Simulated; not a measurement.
CH6OZn: nudged elastic band

The run: nudged elastic band of CH6OZn. Method and program: RKS PBE0-D4/def2-SVP.

Figures and captions count atoms from 1; the log counts them from 0 in places.

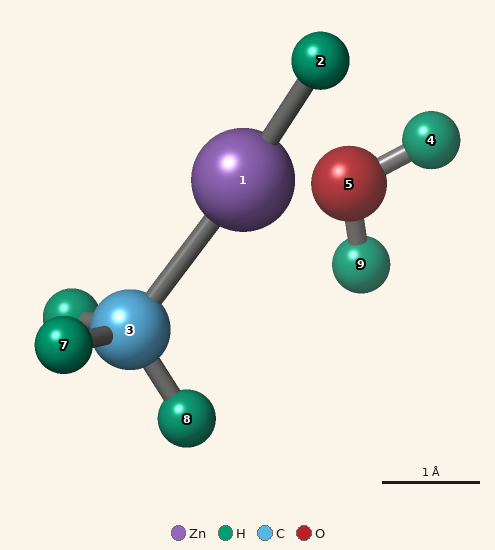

The structure as given in the input (ball-and-stick view, seen at a tilt; atoms are numbered from 1 in the order of the input). Sticks mark near contacts.

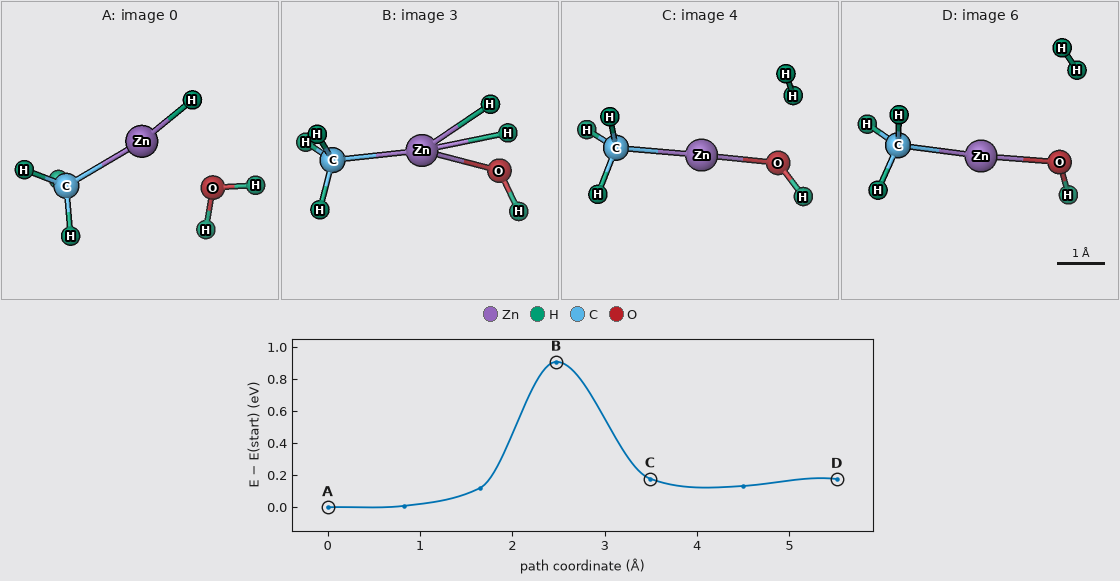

Images of the last band (counted from 0; ball-and-stick, seen at a tilt) above the energy along the path; the line is a cubic interpolation that uses the forces. The highest image is number 3, 0.909 eV above the start and 0.732 eV above the end (the climbing image); the end lies 0.176 eV above the start. The path is 5.51 Å long. The band converged in 14 iterations. The end points carry forces over 0.1 eV/Å, so they aren't fully relaxed minima and the barriers are approximate.

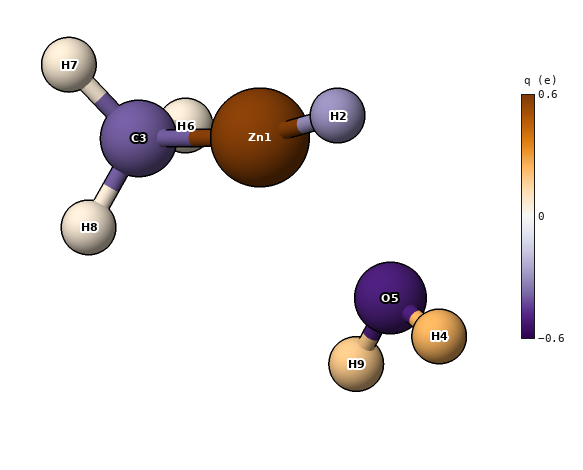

Mulliken charges, as the colour of each atom (ball-and-stick view, seen at a tilt; atoms are numbered from 1 in the order of the input). By element: Zn +0.58, H −0.29 to +0.24, C −0.39 and O −0.50 e.

These pictures come from the run below.

## Input file
```yaml
crystal:
  periodic: [false, false, false]
  atoms:
    - {symbol: Zn, position_ang: [-0.162129, 0.342994, -1.024990]}
    - {symbol: H, position_ang: [-0.065104, -0.134271, -2.505947]}
    - {symbol: C, position_ang: [-0.323744, 1.319962, 0.663477]}
    - {symbol: H, position_ang: [0.684353, -2.386238, -0.748806]}
    - {symbol: O, position_ang: [0.243526, -1.795463, -0.132497]}
    - {symbol: H, position_ang: [-1.092341, 0.868539, 1.298449]}
    - {symbol: H, position_ang: [-0.591499, 2.368743, 0.514453]}
    - {symbol: H, position_ang: [0.617915, 1.299792, 1.221942]}
    - {symbol: H, position_ang: [0.689224, -1.884057, 0.714018]}
basis:
  gaussian: {orbitals: def2-SVP}
hamiltonian: {xc: pbe0, dispersion: d4}
neb:
  images: 5
  climbing: true
  max_iterations: 40
  initial_path: idpp
  final_atoms:
    - {symbol: Zn, position_ang: [0.167370, -0.361935, 0.497384]}
    - {symbol: H, position_ang: [-0.082401, -0.654503, -2.696924]}
    - {symbol: C, position_ang: [-0.368496, 1.445658, 0.859947]}
    - {symbol: H, position_ang: [0.147127, -1.229883, -2.275649]}
    - {symbol: O, position_ang: [0.647459, -2.021984, 0.057219]}
    - {symbol: H, position_ang: [-1.368963, 1.473730, 1.296105]}
    - {symbol: H, position_ang: [-0.380720, 2.027227, -0.064415]}
    - {symbol: H, position_ang: [0.323191, 1.924233, 1.556038]}
    - {symbol: H, position_ang: [0.915634, -2.602545, 0.770394]}
```

Run as:
```bash
dft run in.yaml --threads 4 --pin off --events-out ev --progress --plain --max-ram 9574MiB
```

## Output
```
Functional definition: PBE0
  name "PBE0"
  cite "Adamo & Barone, J. Chem. Phys. 110, 6158 (1999) doi:10.1063/1.478522"
  cite "Perdew, Burke & Ernzerhof, Phys. Rev. Lett. 77, 3865 (1996) doi:10.1103/PhysRevLett.77.3865"
  parent pbe
  parameter a = 0.25
  parameter kappa = 0.804
  parameter beta = 0.06672455060314922
  exchange = (1 - a)*pbe_x(kappa = kappa, mu = beta*pi^2/3) + a*exact_x
  correlation = pbe_c(beta = beta)
952 factors; integrals over basis functions are off by at most 3.2e-4 eV
mean field evaluation 1: about -51572.9606 eV, gradient 6.6e1 eV
mean field evaluation 2: about -51566.7238 eV, gradient 8.5e1 eV
mean field evaluation 4: about -51581.5060 eV, gradient 2.5e0 eV
mean field evaluation 8: about -51581.5771 eV, gradient 1.1e-1 eV
mean field -51581.57708586 eV, -1895.5879946567 hartree, gradient 2.8e-5 eV, S^2 0.000000; 0 other end points of the search recorded, 0 dependent functions left out
the calculation of the forces begins
reference -51581.57711723 eV, -1895.5879958096 hartree; 25, 25 occupied and 64, 64 virtual orbitals, 952 factors
954 factors; integrals over basis functions are off by at most 6.2e-4 eV
mean field evaluation 16: about -51571.0635 eV, gradient 7.3e1 eV
mean field -51581.40900107 eV, -1895.5818176545 hartree, gradient 6.3e-5 eV, S^2 0.000000; 0 other end points of the search recorded, 0 dependent functions left out
[... from here on the field's lines of each further geometry are left out, up to the last ...]
WARN: NEB end point (image 0): max|allowed force component| = 3.640e-1 eV/Å (the criterion of neb.relax_end_points is 1.000e-2). That is over neb.f_tol: it is no minimum, so the barrier can be far off. Relax it first
WARN: NEB end point (image 6): max|allowed force component| = 3.851e-1 eV/Å (the criterion of neb.relax_end_points is 1.000e-2). That is over neb.f_tol: it is no minimum, so the barrier can be far off. Relax it first
NEB iter   1: max|band force component| = 5.169e0 eV/Å  barrier→ = 4.2510 eV  barrier← = 4.0746 eV  Δτ_max = 0.2000 Å  (183 SCF iters)
NEB iter   2: max|band force component| = 3.657e0 eV/Å  barrier→ = 2.6818 eV  barrier← = 2.5053 eV  Δτ_max = 0.2000 Å  (151 SCF iters)
NEB iter   3: max|band force component| = 5.816e0 eV/Å  barrier→ = 1.7971 eV  barrier← = 1.6206 eV  Δτ_max = 0.1004 Å  (145 SCF iters)
NEB iter   4: max|band force component| = 4.269e0 eV/Å  barrier→ = 1.4099 eV  barrier← = 1.2334 eV  Δτ_max = 0.1012 Å  (145 SCF iters)
NEB iter   5: max|band force component| = 1.387e0 eV/Å  barrier→ = 1.0810 eV  barrier← = 0.9045 eV  Δτ_max = 0.2000 Å  (144 SCF iters)
NEB iter   6: max|band force component| = 6.599e-1 eV/Å  barrier→ = 0.9609 eV  barrier← = 0.7844 eV  CI = image 3  Δτ_max = 0.1940 Å  (145 SCF iters)
NEB iter   7: max|band force component| = 8.894e-1 eV/Å  barrier→ = 0.9199 eV  barrier← = 0.7434 eV  CI = image 3  Δτ_max = 0.1005 Å  (143 SCF iters)
NEB iter   8: max|band force component| = 4.011e-1 eV/Å  barrier→ = 0.9383 eV  barrier← = 0.7619 eV  CI = image 3  Δτ_max = 0.0995 Å  (145 SCF iters)
NEB iter   9: max|band force component| = 2.468e-1 eV/Å  barrier→ = 0.9178 eV  barrier← = 0.7413 eV  CI = image 3  Δτ_max = 0.0991 Å  (146 SCF iters)
NEB iter  10: max|band force component| = 1.118e-1 eV/Å  barrier→ = 0.9119 eV  barrier← = 0.7354 eV  CI = image 3  Δτ_max = 0.1417 Å  (142 SCF iters)
NEB iter  11: max|band force component| = 7.777e-2 eV/Å  barrier→ = 0.9100 eV  barrier← = 0.7335 eV  CI = image 3  Δτ_max = 0.1987 Å  (147 SCF iters)
NEB iter  12: max|band force component| = 1.229e-1 eV/Å  barrier→ = 0.9095 eV  barrier← = 0.7330 eV  CI = image 3  Δτ_max = 0.1007 Å  (142 SCF iters)
NEB iter  13: max|band force component| = 6.894e-2 eV/Å  barrier→ = 0.9088 eV  barrier← = 0.7323 eV  CI = image 3  Δτ_max = 0.0450 Å  (135 SCF iters)
the calculation of the forces begins
reference -51581.44555683 eV, -1895.5831610538 hartree; 25, 25 occupied and 64, 64 virtual orbitals, 950 factors
these checks for a lower state are left out or cut short: stability, starts, cluster_reference, orbital_swaps, neighbouring_geometries, increment
953 factors; integrals over basis functions are off by at most 6.0e-4 eV
mean field -51581.42399261 eV, -1895.5823685833 hartree, gradient 2.7e-6 eV, S^2 0.000000; 0 other end points of the search recorded, 0 dependent functions left out
the calculation of the forces begins
reference -51581.42402506 eV, -1895.5823697760 hartree; 25, 25 occupied and 64, 64 virtual orbitals, 953 factors
NEB iter  14: max|band force component| = 4.490e-2 eV/Å  barrier→ = 0.9085 eV  barrier← = 0.7320 eV  CI = image 3  CI's point: of a kind that is not told: the force calls were inconclusive, a negative curvature could not be distinguished from the path's own, the only one lies far off the path, or fixed occupations may fill a level only in part  Δτ_max = 0.0000 Å  (987 SCF iters)
WARN: NEB end point (image 6): the path dips 0.043542 eV below it before the top, so the barrier from the dip is that much higher. The path crosses a lower well, or the end point is a saddle point, which neb.relax_end_points tests for
Total energy: -51580.76527371 eV, -1895.5581611104 hartree
Atom 0 at    -0.050214    -0.164702    -0.178639 Å, force    -0.003210     0.023116    -0.008402 eV/Å
Atom 1 at     0.160975    -0.798272    -1.972036 Å, force     0.002110     0.005253     0.004059 eV/Å
Atom 2 at    -0.461753     1.501452     0.736324 Å, force     0.006623    -0.013222    -0.004591 eV/Å
Atom 3 at     0.382738    -1.559642    -1.354331 Å, force    -0.000677    -0.001008    -0.000474 eV/Å
Atom 4 at     0.390859    -2.071264    -0.176840 Å, force    -0.030529    -0.014920     0.001675 eV/Å
Atom 5 at    -1.430671     1.431600     1.255770 Å, force     0.002709    -0.000154    -0.000975 eV/Å
Atom 6 at    -0.516512     2.340741     0.026130 Å, force     0.000332    -0.003431     0.003862 eV/Å
Atom 7 at     0.305772     1.740416     1.489518 Å, force    -0.003937     0.000372    -0.000887 eV/Å
Atom 8 at     1.219006    -2.420328     0.174203 Å, force     0.026580     0.003995     0.005733 eV/Å
Dipole moment:     0.259905     0.017903     0.182447 e Å
```

## The last band as extended XYZ (Å, eV, eV/Å)
```
9
Properties=species:S:1:pos:R:3:forces:R:3 image=0 energy=-51581.67375
Zn   -0.1621    0.3430   -1.0250    0.0224  -0.2238   0.1300
H    -0.0651   -0.1343   -2.5059    0.0099  -0.0033  -0.0949
C    -0.3237    1.3200    0.6635    0.0428  -0.1794  -0.3257
H     0.6844   -2.3862   -0.7488    0.1154  -0.1029  -0.0275
O     0.2435   -1.7955   -0.1325   -0.2671   0.3640  -0.1273
H    -1.0923    0.8685    1.2984   -0.2068  -0.1087   0.1982
H    -0.5915    2.3687    0.5145   -0.0763   0.3063  -0.0175
H     0.6179    1.2998    1.2219    0.2465   0.0089   0.1815
H     0.6892   -1.8841    0.7140    0.1133  -0.0611   0.0832
9
Properties=species:S:1:pos:R:3:forces:R:3 image=1 energy=-51581.66531
Zn   -0.1437    0.2157   -0.8442   -0.0038   0.0078  -0.0209
H    -0.0075   -0.3400   -2.3153   -0.0106   0.0161  -0.0227
C    -0.3961    1.4053    0.6915    0.0022  -0.0083  -0.0020
H     0.5480   -2.2716   -0.9534    0.0101  -0.0234   0.0126
O     0.3215   -1.8778   -0.1012    0.0007   0.0189   0.0011
H    -1.3077    1.1509    1.2589    0.0075  -0.0163  -0.0023
H    -0.5026    2.4528    0.3636    0.0010   0.0011   0.0142
H     0.4458    1.3737    1.4040    0.0071  -0.0202  -0.0072
H     1.0425   -2.1090    0.4963   -0.0142   0.0243   0.0273
9
Properties=species:S:1:pos:R:3:forces:R:3 image=2 energy=-51581.55362
Zn   -0.1035    0.1088   -0.6021   -0.0218   0.1138  -0.1664
H     0.1010   -0.5253   -2.0599   -0.0213   0.1020  -0.0334
C    -0.4443    1.4887    0.7364    0.0015  -0.0041  -0.0079
H     0.4368   -2.0018   -1.0968    0.0296  -0.1846   0.1198
O     0.3562   -2.0839   -0.1266   -0.0063  -0.0022   0.0203
H    -1.3911    1.3358    1.2799    0.0124  -0.0371   0.0005
H    -0.5307    2.4466    0.1962   -0.0104   0.0402   0.0619
H     0.3547    1.6069    1.4861    0.0104  -0.0502  -0.0087
H     1.2210   -2.3759    0.1869    0.0060   0.0222   0.0137
9
Properties=species:S:1:pos:R:3:forces:R:3 image=3 energy=-51580.76524
Zn   -0.0502   -0.1647   -0.1786   -0.0032   0.0231  -0.0084
H     0.1610   -0.7983   -1.9720    0.0021   0.0053   0.0041
C    -0.4618    1.5015    0.7363    0.0066  -0.0132  -0.0046
H     0.3827   -1.5596   -1.3543   -0.0007  -0.0010  -0.0005
O     0.3909   -2.0713   -0.1768   -0.0305  -0.0149   0.0017
H    -1.4307    1.4316    1.2558    0.0027  -0.0002  -0.0010
H    -0.5165    2.3407    0.0261    0.0003  -0.0034   0.0039
H     0.3058    1.7404    1.4895   -0.0039   0.0004  -0.0009
H     1.2190   -2.4203    0.1742    0.0266   0.0040   0.0057
9
Properties=species:S:1:pos:R:3:forces:R:3 image=4 energy=-51581.49422
Zn    0.0155   -0.3362    0.3893    0.0081  -0.0567   0.1464
H     0.2256   -0.8949   -2.4006    0.0167  -0.0160  -0.1299
C    -0.4633    1.4865    0.7856   -0.0052   0.0096   0.0376
H     0.2819   -1.3930   -1.8157   -0.0269   0.0525  -0.1268
O     0.3500   -2.0862    0.1652    0.0186   0.0050   0.0905
H    -1.4526    1.5170    1.2691   -0.0043   0.0192  -0.0018
H    -0.4984    2.1381   -0.1007    0.0169  -0.0556  -0.0329
H     0.2656    1.9137    1.4922   -0.0088   0.0388   0.0047
H     1.2760   -2.3450    0.2157   -0.0152   0.0030   0.0122
9
Properties=species:S:1:pos:R:3:forces:R:3 image=5 energy=-51581.54080
Zn    0.0810   -0.2757    0.5607   -0.0187  -0.0010  -0.0139
H     0.0779   -1.1853   -3.0379    0.0093   0.0032  -0.0098
C    -0.4417    1.5185    1.0277   -0.0125  -0.0064  -0.0054
H     0.2205   -1.4557   -2.3378    0.0111  -0.0213   0.0611
O     0.4463   -1.9464    0.0521   -0.0066   0.0374   0.0253
H    -1.4525    1.5280    1.4652    0.0029   0.0055  -0.0005
H    -0.4534    2.1627    0.1345    0.0001   0.0062   0.0054
H     0.2473    1.9670    1.7600    0.0092  -0.0085  -0.0002
H     1.2749   -2.3131    0.3756    0.0050  -0.0150  -0.0620
9
Properties=species:S:1:pos:R:3:forces:R:3 image=6 energy=-51581.49726
Zn    0.2217   -0.3513    0.4836    0.0571  -0.1598  -0.0465
H    -0.1970   -0.6477   -2.6926   -0.1967   0.3679  -0.2852
C    -0.4169    1.4126    0.8922    0.1016  -0.2783  -0.0557
H     0.0970   -1.2072   -2.2905    0.2114  -0.3851   0.3309
O     0.7898   -1.9716    0.0021   -0.0967   0.1802  -0.1351
H    -1.3891    1.3683    1.3870   -0.2852   0.0223   0.1435
H    -0.5250    1.9956   -0.0250   -0.0416   0.1908  -0.2478
H     0.2798    1.9358    1.5500    0.1832   0.1800   0.1898
H     1.1400   -2.5347    0.6933    0.0670  -0.1180   0.1061
```

## Key numbers

```json
{"quantity": "outcome", "value": "converged"}
{"quantity": "highest image above the start", "value": "0.908 eV"}
{"quantity": "highest image above the end", "value": "0.732 eV"}
{"quantity": "dipole moment (one image of the band)", "value": "1.53 D"}
{"quantity": "hardware", "value": "4 threads of Arm Neoverse V2, 23 GiB of memory available, shared host"}
{"quantity": "wall time", "value": "1.9 min (CPU time 6.7 min)"}
{"quantity": "peak memory", "value": "0.45 GiB"}
```
